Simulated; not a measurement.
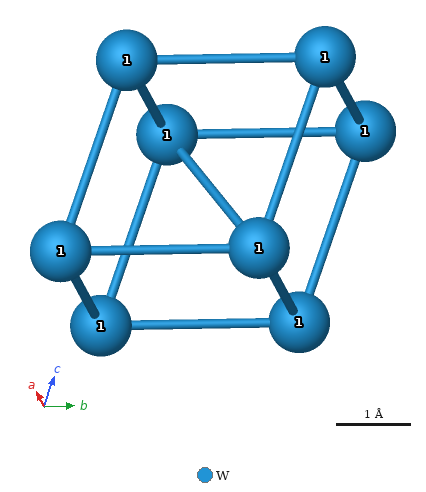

**Figure 1.** The input geometry (ball-and-stick view of the cell of the calculation, seen at an oblique angle; atoms are numbered from 1 in the order of the input). An atom can appear more than once, as a periodic image. Near neighbours in the periodic cell (some may lie outside the picture): W has 8 W at 2.73 to 2.75 Å.

# Run report: W, geometry relaxation

- system: W (Fmmm, 1 atom in the cell)
- method: DFT r2SCAN, scalar-relativistic, plane waves, PAW, no spin polarisation

The structure derives from an entry of the Crystallography Open Database. It belongs to a series of runs on one base structure; here: film's bulk on the substrate's plane, third vector and atoms relaxed. Figures and captions count atoms from 1; the log counts them from 0 in places.

The input:
```yaml
crystal:
  lattice:
    - [2.7283492376, 0.0, 0.0]
    - [-0.9094497459, 2.5723123298, 0.0]
    - [0.9094497459, 1.2861561649, 2.2556949435]
  atoms:
    - { symbol: W, position: [0.0, 0.0, 0.0] }
basis:
  ecutwfc: 500
kpoints:
  mp_grid: { grid: [13, 13, 15] }
hamiltonian:
  xc: r2scan
scf:
  occupations: { method: gaussian, width: 0.1 }
output:
  forces: true
  stress: true
  eigenvalues: true
relax:
  adjacent_minimum: "off"
  f_tol: 0.01
  max_steps: 50
  cell: { fix: [a, b, gamma], stress_tol: 0.1 }
```

Launched with:
```bash
dft run input.yaml --threads 2 --pin off --max-ram 5120MiB --backend cpu --events-out ev --progress --plain --runs-dir out
```

What the program printed:
```
Warning: crystal.symmetry: narrowed to the stabiliser of the k-point mesh — unitary ops 8 → 4; excluded 4 operations that carry a point of the 13×13×15 mesh (shift [0, 0, 0]) off the mesh (the run samples exactly the mesh kpoints.mp_grid names, as under crystal.symmetry.detect: false, and its converged state has the mesh's symmetry, not the crystal's; ε∞, the Born charges and the force constants of a linear response (`dielectric:` by the response, `phonons.method: dfpt`) are averaged over those of the crystal's operations that the state keeps within a tolerance, where `mesh_tensors`, `unaveraged_element` or `gamma_mean_max_change_ev_ang2` stands beside them; a row that `dielectric.field_direction` solves alone is averaged likewise, with nothing beside; a Γ-centred mesh of equal divisions is mapped onto itself by every operation and keeps the whole group, as does a half-shifted one under kpoints.further_shifts: images)
Engine: dft, x86_64-unknown-linux-gnu
Pseudopotentials: kind: paw
Pseudopotential: W, paw, valence charge 14, recommended cutoff 500 eV (meta_gga), W.paw
Functional definition: r2SCAN
  parameter k0 = 0.174
  parameter k1 = 0.065
  parameter a1 = 4.9479
  exchange = r2scan_x(k0 = k0, k1 = k1, a1 = a1)
  correlation = r2scan_c
Crystal: 1 atoms, lattice volume = 15.831 Å³
Basis set: ecut = 500 eV, 381 PW (Γ), exchange–correlation on 80×80×96 points (64 copies of the dense FFT grid, shifted against one another)
Bands: 11, of which v1, the nominal top of the filled ones, is band 7 counted from 1 (6 counted from 0)
Symmetry: 4 space group operations
k-points: 686 of 2535
Non-local potential: W, projectors of the file, l = 0: 3, l = 1: 2, l = 2: 2, l = 3: 1
PAW form: soft (Blöchl's): semilocal exchange-correlation on the pseudo side does not see the compensation charge
PAW frozen core: W, regenerated for the run's functional (the file was generated under x = pbe(κ = 0.804, μ = 0.2195149727645171), c = pbe(β = 0.06672455060314922))
PAW one-centre angular grid: W, 590 points (default); XC on 160 Gauss nodes
Initial density: superposition of atomic densities (neutral atoms: chi_scale 0, normalization atom), corrected by the library's trained network
Initial wavefunctions: pseudopotential atomic-orbital guess
Functional: x = r2scan, c = r2scan; τ floored in thin density (d = 2e-4 eV/Å³)
SCF iter   1: F=—  HF=-10397.288453 eV  |F-HF|=—  |Δ(HF+E_count)|=         —  Δρ=6.29e-3  dr2=2.10e-3  dr2_τ=5.26e-2  ethr=1.77e-3  ⟨swp⟩=5.0  Hψ=44588  notcnv=0
preconditioner: auto → none  [metal: Δε(μ)=0.010 eV  Ē_g=9.543 eV  σ=0.100 eV  W_gap=0.06  n_scr=0 (ndim 8)  ℏωp=22.9 eV  f_vac=0.000  D(μ)=0.27/eV (n_scr^D=0)]
SCF iter   2: F=—  HF=-10397.305328 eV  |F-HF|=—  |Δ(HF+E_count)|=   1.69e-2  Δρ=3.59e-3  dr2=4.58e-4  dr2_τ=1.16e-4  ethr=1.50e-5  ⟨swp⟩=2.5  Hψ=17324  notcnv=0
SCF iter   3: F=—  HF=-10397.305901 eV  |F-HF|=—  |Δ(HF+E_count)|=   5.74e-4  Δρ=7.71e-4  dr2=2.18e-5  dr2_τ=1.32e-5  ethr=3.27e-6  ⟨swp⟩=2.5  Hψ=11076  notcnv=0
SCF iter   4: F=—  HF=-10397.305923 eV  |F-HF|=—  |Δ(HF+E_count)|=   2.17e-5  Δρ=3.67e-5  dr2=6.23e-8  dr2_τ=8.71e-8  ethr=1.56e-7  ⟨swp⟩=2.6  Hψ=11333  notcnv=0
iter 5 did not close the SCF: its close was put off for the readings that it lacked (scf_convergence_deferred on its scf_iter line)
SCF iter   5: F=-10397.305923 eV  HF=-10397.305923 eV  |F-HF|=8.74e-9  |Δ(HF+E_count)|=   1.48e-8  Δρ=1.02e-5  dr2=3.54e-9  dr2_τ=2.11e-9  ethr=4.45e-10  ⟨swp⟩=2.0  Hψ=12099  notcnv=0
SCF iter   6: F=-10397.305923 eV  HF=-10397.305923 eV  |F-HF|=9.09e-11  |Δ(HF+E_count)|=   9.86e-9  Δρ=1.19e-6  dr2=6.82e-11  dr2_τ=2.96e-11  ethr=2.53e-11  ⟨swp⟩=2.4  Hψ=27320  notcnv=0
SCF 1 converged in 6 iterations: F = -10397.305923 eV  dr2 = 6.82e-11
  greatest PAW one-centre occupation: 0.999 electrons in one spin orbital (limit 2), on the W atom at site 0 (counted from 0), in its partial waves of l = 0
relax step   1: F+E_penalty+E_count = -10397.30592317 eV  Δ(F+E_penalty+E_count) = +0.000e0 eV  max|allowed force component| = 0.000e0 eV/Å  Δτ_max = 0.0000 Å  P = +1.295 GPa  Ω = 15.831 Å³  fix = [a, b, gamma]  reactions: a +2.330, b +2.330 GPa; gamma -1.432 GPa/rad  (6 SCF iters, dr2 threshold 1.00e-7 eV, accepted)
Crystal: 1 atoms, lattice volume = 15.767 Å³
Initial density: handed on by an earlier stage of this run
Initial wavefunctions: those handed on with the density
iter 1 solved again at ethr=4.07e-7 eV; its pass at ethr=3.10e-3 eV (dr2=5.70e-5 eV) is discarded
SCF iter   1: F=—  HF=-10397.305182 eV  |F-HF|=—  |Δ(HF+E_count)|=         —  Δρ=8.74e-4  dr2=9.38e-5  dr2_τ=8.46e-4  ethr=4.07e-7  ⟨swp⟩=2.7  Hψ=53754  notcnv=0
eigensolver tolerance schedule calibrated: the retry pair's looser diagonalisation under-reported the residual by θ = 0.39 (0.10/decade); ethr = c·dr2/N_el runs at the constant in force after the calibration composes with the one it found (an armed cap, an earlier calibration), c = 9.8e-2
preconditioner: auto → none  [metal: Δε(μ)=0.006 eV  Ē_g=9.592 eV  σ=0.100 eV  W_gap=0.03  n_scr=0 (ndim 8)  ℏωp=22.9 eV  f_vac=0.000  D(μ)=0.29/eV (n_scr^D=0)]
SCF iter   2: F=—  HF=-10397.305827 eV  |F-HF|=—  |Δ(HF+E_count)|=   6.45e-4  Δρ=3.45e-4  dr2=5.82e-6  dr2_τ=1.79e-6  ethr=4.07e-7  ⟨swp⟩=2.0  Hψ=11671  notcnv=0
SCF iter   3: F=—  HF=-10397.305833 eV  |F-HF|=—  |Δ(HF+E_count)|=   5.66e-6  Δρ=1.60e-4  dr2=1.21e-6  dr2_τ=1.19e-7  ethr=4.07e-8  ⟨swp⟩=2.0  Hψ=9792  notcnv=0
SCF iter   4: F=-10397.305834 eV  HF=-10397.305834 eV  |F-HF|=4.73e-11  |Δ(HF+E_count)|=   1.27e-6  Δρ=7.14e-6  dr2=5.55e-9  dr2_τ=6.75e-10  ethr=6.99e-10  ⟨swp⟩=3.7  Hψ=34531  notcnv=0
SCF 2 converged in 4 iterations: F = -10397.305834 eV  dr2 = 5.55e-9
relax step   2: F+E_penalty+E_count = -10397.30583405 eV  Δ(F+E_penalty+E_count) = +8.911e-5 eV  max|allowed force component| = 0.000e0 eV/Å  Δτ_max = 0.0000 Å  P = +2.627 GPa  Ω = 15.767 Å³  energy of the carried Pulay correction = +3.441e-5 eV  fix = [a, b, gamma]  (4 SCF iters, dr2 threshold 1.00e-7 eV, rejected (line search))
Crystal: 1 atoms, lattice volume = 15.808 Å³
iter 1 solved again at ethr=1.44e-7 eV; its pass at ethr=3.10e-3 eV (dr2=2.01e-5 eV) is discarded
SCF iter   1: F=—  HF=-10397.305804 eV  |F-HF|=—  |Δ(HF+E_count)|=         —  Δρ=5.04e-4  dr2=3.16e-5  dr2_τ=3.07e-4  ethr=1.44e-7  ⟨swp⟩=2.7  Hψ=52364  notcnv=0
preconditioner: auto → none  [metal: Δε(μ)=0.010 eV  Ē_g=9.564 eV  σ=0.100 eV  W_gap=0.06  n_scr=0 (ndim 8)  ℏωp=22.9 eV  f_vac=0.000  D(μ)=0.29/eV (n_scr^D=0)]
SCF iter   2: F=—  HF=-10397.306047 eV  |F-HF|=—  |Δ(HF+E_count)|=   2.43e-4  Δρ=1.95e-4  dr2=1.86e-6  dr2_τ=6.23e-7  ethr=1.44e-7  ⟨swp⟩=2.0  Hψ=11671  notcnv=0
SCF iter   3: F=—  HF=-10397.306048 eV  |F-HF|=—  |Δ(HF+E_count)|=   1.32e-6  Δρ=9.24e-5  dr2=4.04e-7  dr2_τ=4.33e-8  ethr=1.33e-8  ⟨swp⟩=2.0  Hψ=9788  notcnv=0
SCF iter   4: F=—  HF=-10397.306049 eV  |F-HF|=—  |Δ(HF+E_count)|=   4.38e-7  Δρ=4.03e-6  dr2=1.62e-9  dr2_τ=3.48e-10  ethr=2.88e-9  ⟨swp⟩=2.9  Hψ=12010  notcnv=0
SCF iter   5: F=—  HF=-10397.306049 eV  |F-HF|=—  |Δ(HF+E_count)|=  3.66e-10  Δρ=1.20e-6  dr2=1.55e-10  dr2_τ=1.28e-11  ethr=1.16e-11  ⟨swp⟩=2.5  Hψ=12049  notcnv=0
SCF iter   6: F=-10397.306049 eV  HF=-10397.306049 eV  |F-HF|=1.27e-11  |Δ(HF+E_count)|=  2.18e-11  Δρ=3.05e-7  dr2=9.52e-12  dr2_τ=1.12e-12  ethr=1.00e-12  ⟨swp⟩=4.9  Hψ=25254  notcnv=0
SCF 3 converged in 6 iterations: F = -10397.306049 eV  dr2 = 9.52e-12
relax step   3: F+E_penalty+E_count = -10397.30604869 eV  Δ(F+E_penalty+E_count) = -1.255e-4 eV  max|allowed force component| = 0.000e0 eV/Å  Δτ_max = 0.0000 Å  P = +1.759 GPa  Ω = 15.808 Å³  energy of the carried Pulay correction = +1.205e-5 eV  fix = [a, b, gamma]  reactions: a +2.631, b +2.631 GPa; gamma -1.509 GPa/rad  (6 SCF iters, accepted)
Initial wavefunctions: pseudopotential atomic-orbital guess (no wavefunctions were taken with the density)
iter 1 solved again at ethr=1.35e-8 eV; its pass at ethr=3.10e-3 eV (dr2=1.88e-6 eV) is discarded
SCF iter   1: F=—  HF=-10397.306037 eV  |F-HF|=—  |Δ(HF+E_count)|=         —  Δρ=7.71e-6  dr2=9.97e-10  dr2_τ=1.24e-8  ethr=1.35e-8  ⟨swp⟩=3.4  Hψ=64806  notcnv=0
preconditioner: auto → none  [metal: Δε(μ)=0.010 eV  Ē_g=9.565 eV  σ=0.100 eV  W_gap=0.05  n_scr=0 (ndim 8)  ℏωp=22.9 eV  f_vac=0.000  D(μ)=0.29/eV (n_scr^D=0)]
SCF iter   2: F=—  HF=-10397.306037 eV  |F-HF|=—  |Δ(HF+E_count)|=   2.18e-9  Δρ=3.77e-6  dr2=2.35e-10  dr2_τ=3.66e-10  ethr=7.12e-12  ⟨swp⟩=3.3  Hψ=13844  notcnv=0
SCF iter   3: F=-10397.306037 eV  HF=-10397.306037 eV  |F-HF|=7.28e-12  |Δ(HF+E_count)|=  2.82e-10  Δρ=1.98e-7  dr2=2.61e-12  dr2_τ=4.33e-12  ethr=1.00e-12  ⟨swp⟩=3.8  Hψ=34417  notcnv=0
SCF 4 converged in 3 iterations: F = -10397.306037 eV  dr2 = 2.61e-12
relax step   4: F+E_penalty+E_count = -10397.30603693 eV  Δ(F+E_penalty+E_count) = +1.177e-5 eV  max|allowed force component| = 0.000e0 eV/Å  Δτ_max = 0.0000 Å  P = +1.758 GPa  Ω = 15.808 Å³  fix = [a, b, gamma]  reactions: a +2.630, b +2.630 GPa; gamma -1.509 GPa/rad  stress off target by 3.27e-2 GPa on what of the cell is left free  SCF on the basis re-selected at this cell (its energy is not comparable with the rows above)  (3 SCF iters)
```

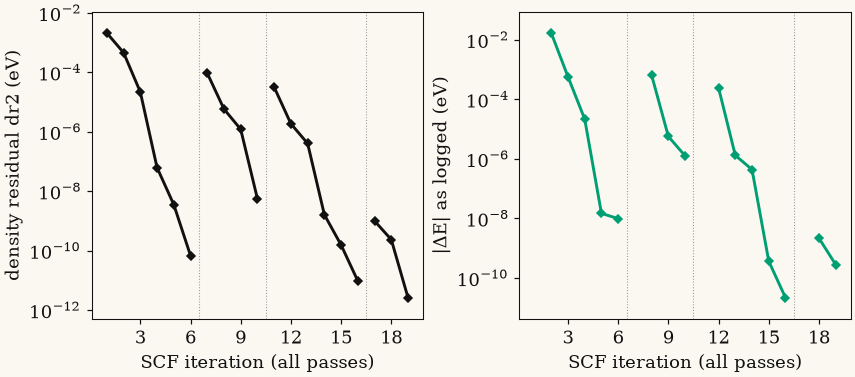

**Figure 2.** Convergence of the self-consistent field: density residual dr2 and size of the energy change against the SCF iteration. The dotted lines part the SCF passes of the relaxation: geometry steps, rejected trials and re-solves on a re-selected basis. The passes take 6, 4, 6 and 3 iterations.

```
basis re-selected at this cell: Δ(F+E_penalty+E_count) = +1.177e-5 eV, ΔP = -0.000 GPa vs the last step (what re-selecting the basis moved, of the pressure what is left beyond the Pulay correction that the steps carried, after the strain that the cell walked since its last selection, with what the two solves' SCF thresholds leave and, on support functions, any second-order correction that the steps lacked; it is no measure of the basis error at this ecutwfc). This SCF's stress stands 3.27e-2 GPa from its target on what of the cell is left free (relax.cell.stress_tol is 1.00e-1 GPa) and its largest allowed force component is 0.00e0 eV/Å (relax.f_tol is 1.00e-2 eV/Å): within both
SCF converged after 3 iterations
Free energy (F): -10397.306037 eV
Harris-Foulkes:  -10397.306037 eV  (|F-HF|=7.28e-12)
Internal energy: -10397.304602 eV  (E = F + TS)
E sigma→0 (E₀):  -10397.305319 eV
Entropy (-TS):   -0.001435 eV (-1.435 meV/atom)
Fermi energy:    22.513563 eV
--- Per-component energies (eV) ---
  E_band       = -94.987106
  E_kinetic    = 451.081784
  E_local      = -597.483723  (includes V_loc(G=0)·N_el)
  E_nonlocal   = 1.017691
  E_hartree    = 215.171358
  E_xc         = -249.254668
  E_vxc        = -260.185154  (∫ρ·V_xc dr)
  E_paw        = -8593.159939  (= ΣΔE_a)
  E_vpaw       = -133.181332  (= ΣTr[D̂ρ^β])
  E_aug_tail   = -0.000053  (compensation charges beyond the density's cutoff)
  E_vtau       = 13.420969  (kinetic-family band-sum trace: ∫τ·v_τ [+ j·A + Jᵃ·Aᵃ] dr)
  E_ewald      = -1624.089104
  E_core_change = -0.587949  (= ΣΔE_core)
  E_smearing   = -0.001435  (= −TS)
  E_closure    = 0.000000  (closes the sum)
  Σ components = -10397.306037   (vs F -10397.306037, Δ=0.00e0)
--- Forces (eV/Å), atoms counted from 1 ---
  atom   1  W      0.00000000     0.00000000     0.00000000
  max |Σ_I F_I| component: 0.00e0 eV/Å
--- Stress (GPa, compression-positive) ---
        2.448424       0.514589       0.016682
        0.514589       2.812294       0.023593
        0.016682       0.023593       0.013853
  P = ⅓ Tr σ = 1.7582 GPa (17.582 kbar)
--- Band table (eV; the first three rows and the last of 686) ---
  k-point 0: bands = ["-53.4886", "-16.4064", "-16.3874", "-16.3752", "12.4069", "21.1589", "21.1822", "21.3814", "25.0423", "25.1448", "37.5591"]
  k-point 1: bands = ["-53.4824", "-16.4695", "-16.4068", "-16.3755", "12.6288", "21.0279", "21.1424", "21.5918", "24.8434", "25.1477", "37.9440"]
  k-point 2: bands = ["-53.4649", "-16.6462", "-16.4602", "-16.3765", "13.2583", "20.6773", "20.9766", "22.2177", "24.4799", "25.1707", "38.3347"]
  k-point 685: bands = ["-53.2295", "-17.3809", "-17.3387", "-17.3270", "16.5677", "16.5970", "27.2631", "27.3014", "27.7502", "30.6490", "31.8254"]
--- Relaxed structure (3 steps of the walk, 2 accepted, 1 SCFs on fresh bases) ---
  F+E_penalty+E_count = -10397.30603693 eV   max|allowed force component| = 0.000e0 eV/Å   (the final SCF, on the basis selected at the relaxed cell)
  cell:  # Å, volume = 15.8083 Å³
    - [2.7283484980317803, -1.0459119259303073e-6, 0.0020088858167092364]
    - [-0.909450485472451, 2.5723112838820903, 0.0020088858570272983]
    - [0.9111098763958072, 1.288503943993398, 2.2545000076564095]
  atoms:
    - { symbol: W, position: [0.0, 0.0, 0.0] }
```

Trajectory as extended XYZ (Å, eV, eV/Å), 4 frames, from step=1 to step=4:
```
1
Lattice="2.7283 0.0000 0.0000 -0.9094 2.5723 0.0000 0.9094 1.2862 2.2557" Properties=species:S:1:pos:R:3:forces:R:3 step=1 energy=-10397.30592 pressure_GPa=1.30
W     0.0000    0.0000    0.0000    0.0000   0.0000   0.0000
1
Lattice="2.7283 -0.0000 0.0039 -0.9095 2.5723 0.0039 0.9126 1.2907 2.2504" Properties=species:S:1:pos:R:3:forces:R:3 step=2 energy=-10397.30583 pressure_GPa=2.63 accepted=F
W     0.0000    0.0000    0.0000    0.0000   0.0000   0.0000
1
Lattice="2.7283 -0.0000 0.0020 -0.9094 2.5723 0.0020 0.9111 1.2885 2.2545" Properties=species:S:1:pos:R:3:forces:R:3 step=3 energy=-10397.30605 pressure_GPa=1.76
W     0.0000    0.0000    0.0000    0.0000   0.0000   0.0000
1
Lattice="2.7283 -0.0000 0.0020 -0.9094 2.5723 0.0020 0.9111 1.2885 2.2545" Properties=species:S:1:pos:R:3:forces:R:3 step=4 energy=-10397.30604 pressure_GPa=1.76
W     0.0000    0.0000    0.0000    0.0000   0.0000   0.0000
```

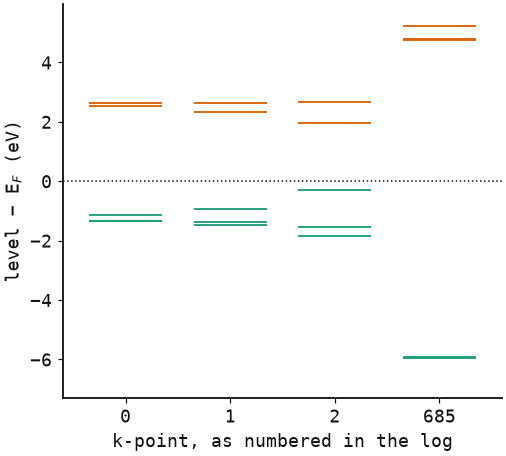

**Figure 3.** Kohn–Sham levels near the Fermi level (dotted) at the few k-points that the log prints; levels within 0.02 eV of each other stand side by side. The system is metallic on the full mesh.

Results in brief:

```csv
quantity,value
outcome,converged
space group (tolerance 0.01 Å),Fmmm (69)
electrons treated,14
free energy,−10397.3060 eV
Fermi energy,22.514 eV
gap on the k-point mesh,none (metallic)
pressure,1.76 GPa
final volume,15.81 Å³
largest force (length of the vector) at the end,under 0.001 eV/Å
final cell,"a = 2.728 Å, b = 2.728 Å, c = 2.752 Å, α = 70.63°, β = 70.63°, γ = 109.47°"
hardware,"2 threads of Intel Xeon @ 2.90GHz (Ice Lake), 32 GiB of memory available, shared host"
wall time,50 s (CPU time 98 s)
peak memory,0.55 GiB
```

Remarks:

Warnings of the run: the k-point mesh lowers the symmetry that the run can use. Spin–orbit coupling is left out, which matters for W.
